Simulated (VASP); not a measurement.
# Density of states of SiO₂

SiO₂, trigonal, space group P3₂21 (No. 154); a = 5.023 Å and c = 5.513 Å. Computed with PBE in VASP (a plane-wave cutoff of 520 eV and 11 × 11 × 9 k-points). The cell was relaxed with PBE. Zero is the top of the valence band.

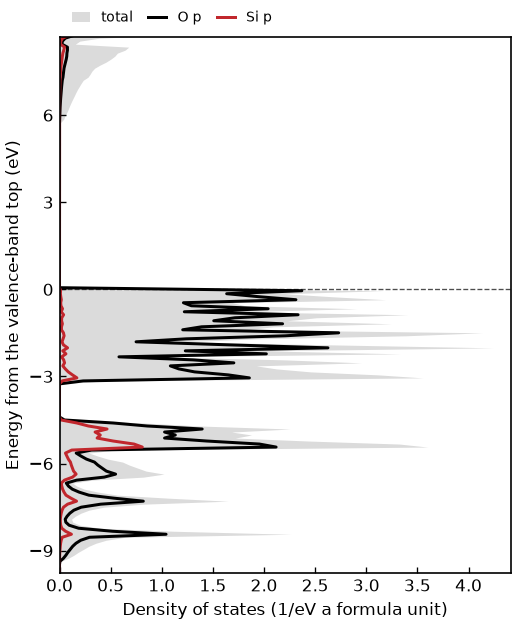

A gap of 5.68 eV parts the filled from the empty states on this mesh. The filled states reach without a break from zero down to about −3.2 eV and hold 8 electrons a formula unit; taken together they are mostly O p (about 65 %). The next group, from −9.3 to −4.5 eV, holds 4 electrons: mostly O p (about 55 %), then Si p (15 %). The run's other 4 electrons a formula unit lie deeper. PBE as a rule gives too small a gap, so the measured one is probably larger. The curves by orbital and the shares of the total count only what lies inside spheres round the atoms; the rest lies between them.

Measured cost: 3.6 min on 2 MPI ranks of AMD EPYC 9R45 (Zen 5), shared host (VASP, SCF and DOS, PBE, SiO2, 9 atoms, k-mesh 11×11×9, cutoff 520 eV).
